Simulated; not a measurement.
# What a change does: single-point calculation on Fe

System: Fe (P6₃/mmc, 2 atoms in the cell).
Method of the first run: Kohn-Sham DFT of a periodic cell, PBEsol, built-in PAW, spin-polarised.

The structure derives from a Materials Project entry. Text and figures count atoms from 1; the logs count them from 0 in places.

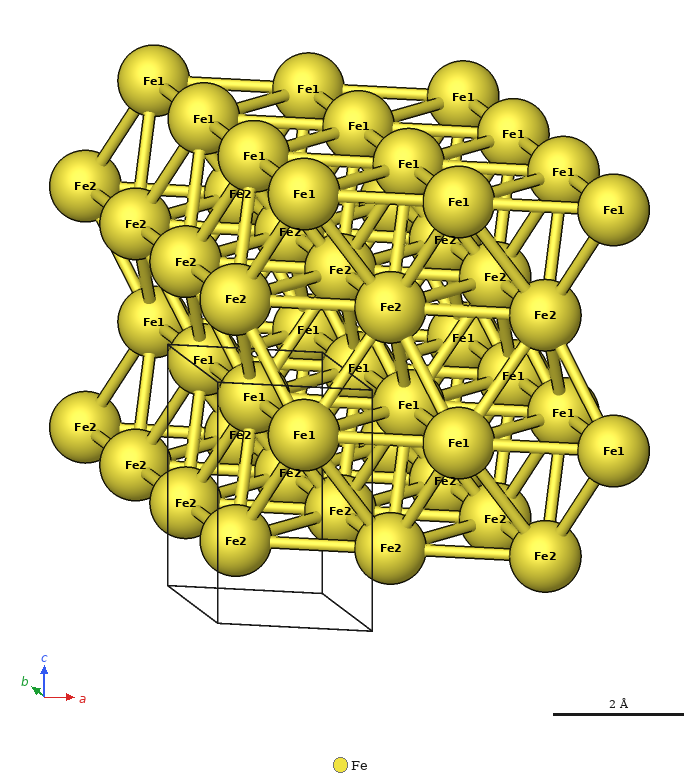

Fig. 1: The structure (ball-and-stick view of the cell of the calculation, repeated 3 × 4 × 2, seen slightly off an axis; atoms are numbered from 1 in the order of the input).

**The input, the first run**
```yaml
crystal:
  lattice:
    - [2.4341575853, 0.0, 0.0]
    - [-1.2170787927, 2.1080423057, 0.0]
    - [0.0, 0.0, 3.84193447]
  atoms:
    - { symbol: Fe, position: [0.6666666667, 0.3333333333, 0.75], spin: 3.0 }
    - { symbol: Fe, position: [0.3333333333, 0.6666666667, 0.25], spin: 3.0 }
hamiltonian:
  xc: pbesol
  pseudopotentials: { kind: paw }
magnetization:
  spin_polarized: true
kpoints:
  mp_grid: { grid: [12, 12, 7] }
scf:
  occupations: { method: fermi_dirac, width: 0.05 }
output:
  forces: true
  stress: true
  eigenvalues: true
```

Command:
```bash
dft run input.yaml --threads 2 --pin off --max-ram 5632MiB --backend cpu --events-out ev --progress --plain --runs-dir out
```

Hardware: 2 threads of Intel Xeon @ 2.90GHz (Ice Lake), 128 GiB of memory available, shared host.

**Output, shortened to warnings, some set-up lines, iterations and results (the first run)**
```
WARN: the starting moments were not kept: the SCF closed with an absolute magnetisation of 1.2e-6 μB, where they sum to 6 μB in size (2 sites). That is at most 0.1 of that sum. Measured as dr2_m measures the in/out step, that magnetisation stands 1.2e-12 eV from none, at or under the dr2_threshold of 1.0e-7 eV: it is no larger than a step whose dr2_m would equal this threshold. The system may …
Basis set: ecut = 420 eV, 391 PW (Γ), exchange–correlation on 36×36×54 points (8 copies of the dense FFT grid, shifted against one another)
Symmetry: 24 space group operations
k-points: 76 of 1008
Initial density: superposition of atomic densities (chi_scale 0.1, normalization cell)
[...]
SCF iter   1: F=—  HF=-8901.004425 eV  |F-HF|=—  |Δ(HF+E_count)|=         —  Δρ=4.18e-1 (↑4.18e-1 ↓2.16e-1)  dr2=6.42e0  dr2_m=1.77e1  M=0.662 μB ∫|m|=0.716 μB  β_m=0.30  …
SCF iter   2: F=—  HF=-8897.409411 eV  |F-HF|=—  |Δ(HF+E_count)|=    3.60e0  Δρ=2.52e-1 (↑2.52e-1 ↓1.85e-1)  dr2=8.31e-1  dr2_m=8.55e0  M=0.697 μB ∫|m|=0.736 μB  β_m=0.57  …
SCF iter   3: F=—  HF=-8898.642366 eV  |F-HF|=—  |Δ(HF+E_count)|=    1.23e0  Δρ=1.44e-1 (↑1.44e-1 ↓2.93e-2)  dr2=2.60e0  dr2_m=9.75e-1  M=0.164 μB ∫|m|=0.200 μB  β_m=0.50  …
SCF iter   4: F=—  HF=-8897.714533 eV  |F-HF|=—  |Δ(HF+E_count)|=   9.28e-1  Δρ=2.37e-2 (↑3.47e-3 ↓2.37e-2)  dr2=5.51e-2  dr2_m=2.85e-2  M=0.073 μB ∫|m|=0.104 μB  β_m=0.75  …
SCF iter   5: F=—  HF=-8897.769299 eV  |F-HF|=—  |Δ(HF+E_count)|=   5.48e-2  Δρ=8.88e-3 (↑7.92e-3 ↓8.88e-3)  dr2=3.27e-2  dr2_m=3.14e-4  M=0.004 μB ∫|m|=0.020 μB  β_m=0.87  …
SCF iter   6: F=—  HF=-8897.763104 eV  |F-HF|=—  |Δ(HF+E_count)|=   6.19e-3  Δρ=1.29e-3 (↑5.94e-4 ↓1.29e-3)  dr2=4.28e-4  dr2_m=3.05e-5  M=-0.003 μB ∫|m|=0.003 μB  β_m=0.80  …
SCF iter   7: F=—  HF=-8897.763154 eV  |F-HF|=—  |Δ(HF+E_count)|=   5.04e-5  Δρ=2.96e-4 (↑1.52e-4 ↓2.96e-4)  dr2=1.73e-5  dr2_m=2.62e-6  M=-0.001 μB ∫|m|=0.001 μB  β_m=0.90  …
SCF iter   8: F=—  HF=-8897.763154 eV  |F-HF|=—  |Δ(HF+E_count)|=   1.33e-7  Δρ=1.67e-5 (↑1.54e-5 ↓1.67e-5)  dr2=1.68e-8  dr2_m=3.85e-8  M=0.000 μB ∫|m|=0.000 μB  β_m=0.89  …
SCF iter   9: F=—  HF=-8897.763154 eV  |F-HF|=—  |Δ(HF+E_count)|=   3.74e-8  Δρ=1.72e-5 (↑7.91e-6 ↓1.72e-5)  dr2=9.98e-9  dr2_m=2.56e-8  M=0.000 μB ∫|m|=0.000 μB  β_m=0.94  …
SCF iter  10: F=—  HF=-8897.763154 eV  |F-HF|=—  |Δ(HF+E_count)|=   4.95e-9  Δρ=1.56e-6 (↑1.56e-6 ↓1.51e-6)  dr2=1.22e-9  dr2_m=3.78e-12  M=-0.000 μB ∫|m|=0.000 μB  β_m=0.90  …
SCF iter  11: F=-8897.763154 eV  HF=-8897.763154 eV  |F-HF|=1.46e-10  |Δ(HF+E_count)|=  8.55e-11  Δρ=6.03e-7 (↑5.17e-7 ↓6.03e-7)  dr2=1.70e-10  dr2_m=5.85e-13  M=-0.000 μB …
SCF 1 converged in 11 iterations: F = -8897.763154 eV  dr2 = 1.70e-10
WARN: the starting moments were not kept: the SCF closed with an absolute magnetisation of 1.2e-6 μB, where they sum to 6 μB in size (2 sites). That is at most 0.1 of that sum. Measured as dr2_m measures the in/out step, that magnetisation stands 1.2e-12 eV from none, at or under the dr2_threshold …
SCF converged after 11 iterations
Magnetization: -0.0000 μB (16.0000 up, 16.0000 down)
Absolute magnetization: 0.0000 μB (∫|ρ↑−ρ↓|, with the PAW one-centre terms)
Spin contamination: 0.0000 ħ² per cell (⟨S²⟩ above its minimum at these occupations)
Per-site moments (μB) at R_I (Å): [(-5.905175057965895e-7, 0.9818155270763972), (-5.905175058882886e-7, 0.9818155270763972)]
Free energy (F): -8897.763154 eV
Harris-Foulkes:  -8897.763154 eV  (|F-HF|=1.46e-10)
Internal energy: -8897.743686 eV  (E = F + TS)
E sigma→0 (E₀):  -8897.753420 eV
Entropy (-TS):   -0.019468 eV (-9.734 meV/atom)
Fermi energy:    21.803963 eV
--- Per-component energies (eV) ---
  E_band       = -330.508491
  E_kinetic    = 713.439395
  E_local      = -3767.870217  (includes V_loc(G=0)·N_el)
  E_nonlocal   = 428.116955
  E_hartree    = 1595.434064
  E_xc         = -238.614630
  E_vxc        = -308.707337  (∫ρ·V_xc dr)
  E_paw        = -2663.939901  (= ΣΔE_a)
  E_vpaw       = -586.358350  (= ΣTr[D̂ρ^β])
[...]
```

For the second run the input was changed thus:
```diff
-    - [2.4341575853, 0.0, 0.0]
-    - [-1.2170787927, 2.1080423057, 0.0]
-    - [0.0, 0.0, 3.84193447]
+    - [2.450278304, 0.0, 0.0]
+    - [-1.2251391521, 2.1220032576, 0.0]
+    - [0.0, 0.0, 3.8673784861]
```

Predict how the results change.

With the same functional and potentials, the second run lies 5.5 meV per atom higher. The pressure goes from −1.45 to −7.45 GPa. The volume per atom goes from 9.86 to 10.05 Å³. The cell is scaled evenly with the atoms at fixed fractional positions, so −ΔP/Δ ln V estimates the bulk modulus midway between the two volumes: about 300 GPa. On the same kind of shared host the second run took about 2.4 times as long.

**Output, shortened to warnings, some set-up lines, iterations and results (the second run)**
```
WARN: the starting moments were not kept: the SCF closed with an absolute magnetisation of 2.4e-6 μB, where they sum to 6 μB in size (2 sites). That is at most 0.1 of that sum. Measured as dr2_m measures the in/out step, that magnetisation stands 5.5e-12 eV from none, at or under the dr2_threshold of 1.0e-7 eV: it is no larger than a step whose dr2_m would equal this threshold. The system may …
Basis set: ecut = 420 eV, 391 PW (Γ), exchange–correlation on 36×36×54 points (8 copies of the dense FFT grid, shifted against one another)
Symmetry: 24 space group operations
k-points: 76 of 1008
Initial density: superposition of atomic densities (chi_scale 0.1, normalization cell)
[...]
SCF iter   1: F=—  HF=-8900.982995 eV  |F-HF|=—  |Δ(HF+E_count)|=         —  Δρ=4.09e-1 (↑4.09e-1 ↓2.12e-1)  dr2=6.25e0  dr2_m=1.73e1  M=0.703 μB ∫|m|=0.760 μB  β_m=0.30  …
SCF iter   2: F=—  HF=-8897.456718 eV  |F-HF|=—  |Δ(HF+E_count)|=    3.53e0  Δρ=2.46e-1 (↑2.46e-1 ↓1.81e-1)  dr2=7.98e-1  dr2_m=8.33e0  M=0.747 μB ∫|m|=0.788 μB  β_m=0.56  …
SCF iter   3: F=—  HF=-8898.624841 eV  |F-HF|=—  |Δ(HF+E_count)|=    1.17e0  Δρ=1.45e-1 (↑1.45e-1 ↓2.92e-2)  dr2=2.57e0  dr2_m=1.04e0  M=0.182 μB ∫|m|=0.222 μB  β_m=0.50  …
SCF iter   4: F=—  HF=-8897.706280 eV  |F-HF|=—  |Δ(HF+E_count)|=   9.19e-1  Δρ=2.42e-2 (↑4.01e-3 ↓2.42e-2)  dr2=5.41e-2  dr2_m=3.29e-2  M=0.083 μB ∫|m|=0.116 μB  β_m=0.75  …
SCF iter   5: F=—  HF=-8897.758218 eV  |F-HF|=—  |Δ(HF+E_count)|=   5.19e-2  Δρ=8.64e-3 (↑7.68e-3 ↓8.64e-3)  dr2=3.15e-2  dr2_m=3.59e-4  M=0.004 μB ∫|m|=0.022 μB  β_m=0.87  …
[... 6 lines ...]
SCF 1 converged in 11 iterations: F = -8897.752055 eV  dr2 = 2.19e-10
SCF iter   1: F=—  HF=-8897.752055 eV  |F-HF|=—  |Δ(HF+E_count)|=         —  Δρ=7.14e-7 (↑5.53e-7 ↓7.14e-7)  dr2=2.18e-10  dr2_m=1.56e-12  M=-0.000 μB ∫|m|=0.000 μB  …
SCF iter   2: F=—  HF=-8897.528333 eV  |F-HF|=—  |Δ(HF+E_count)|=   2.24e-1  Δρ=7.84e-2 (↑7.84e-2 ↓3.66e-2)  dr2=2.66e-1  dr2_m=5.89e-1  M=1.624 μB ∫|m|=1.764 μB  …
SCF iter   3: F=—  HF=-8897.723052 eV  |F-HF|=—  |Δ(HF+E_count)|=   1.95e-1  Δρ=2.00e-2 (↑1.67e-2 ↓2.00e-2)  dr2=1.40e-3  dr2_m=6.17e-2  M=0.447 μB ∫|m|=0.475 μB  …
SCF iter   4: F=—  HF=-8897.752203 eV  |F-HF|=—  |Δ(HF+E_count)|=   2.92e-2  Δρ=1.84e-3 (↑1.84e-3 ↓7.32e-4)  dr2=7.57e-4  dr2_m=8.16e-5  M=0.015 μB ∫|m|=0.016 μB  …
an SCF towards Hund's moment on open shells that bore less, with the run's symmetry operations kept, reached no lower state that the run goes on to. This is no proof of a minimum
WARN: the starting moments were not kept: the SCF closed with an absolute magnetisation of 2.4e-6 μB, where they sum to 6 μB in size (2 sites). That is at most 0.1 of that sum. Measured as dr2_m measures the in/out step, that magnetisation stands 5.5e-12 eV from none, at or under the dr2_threshold …
SCF converged after 11 iterations
Magnetization: -0.0000 μB (16.0000 up, 16.0000 down)
Absolute magnetization: 0.0000 μB (∫|ρ↑−ρ↓|, with the PAW one-centre terms)
Spin contamination: 0.0000 ħ² per cell (⟨S²⟩ above its minimum at these occupations)
Per-site moments (μB) at R_I (Å): [(-1.1891329994237637e-6, 0.9883178061432468), (-1.1891329992698403e-6, 0.9883178061432468)]
Free energy (F): -8897.752055 eV
Harris-Foulkes:  -8897.752055 eV  (|F-HF|=1.84e-10)
Internal energy: -8897.732032 eV  (E = F + TS)
E sigma→0 (E₀):  -8897.742044 eV
Entropy (-TS):   -0.020024 eV (-10.012 meV/atom)
Fermi energy:    21.291197 eV
--- Per-component energies (eV) ---
  E_band       = -345.476878
  E_kinetic    = 711.805816
  E_local      = -3817.300043  (includes V_loc(G=0)·N_el)
  E_nonlocal   = 428.474203
[...]
```

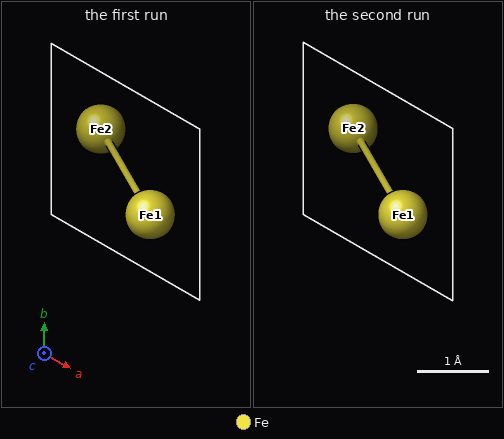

Fig. 2: The two input geometries at one scale (ball-and-stick view of the cell of the calculation, along the c axis). The atoms keep their places relative to the cell (all moves are under 0.005 Å). Cell: a = b 2.434 → 2.450 Å (+0.7 %), c 3.842 → 3.867 Å (+0.7 %). Volume +2.0 %. Among the contacts that change: Fe1–Fe1 2.434 → 2.450 Å, Fe1–Fe2 2.380 → 2.396 Å.

**The two runs side by side**

| quantity | the first run | the second run |
| --- | --- | --- |
| outcome | converged | converged |
| free energy per atom (eV) | −4448.8816 | −4448.8760 |
| energy per atom, smearing taken to zero (eV) | −4448.8767 | −4448.8710 |
| gap on the mesh (eV) | 0.00 | 0.00 |
| net moment of the cell (μB) | 0.00 | 0.00 |
| absolute moment of the cell (μB) | 0.00 | 0.00 |
| pressure (GPa) | −1.45 | −7.45 |
| volume per atom (Å³) | 9.86 | 10.05 |
| largest force (eV/Å) | 0.000 | 0.000 |
| SCF iterations | 11 | – |
| irreducible k-points | 76 | 76 |
| plane waves at Γ | 391 | 391 |
| wall time (shared host) | 3.5 s | 8.5 s |

For both runs: Warnings: some starting moments were not kept. For the second run: The cell is under a tension of 7.4 GPa at this level, so it is not at its equilibrium volume.
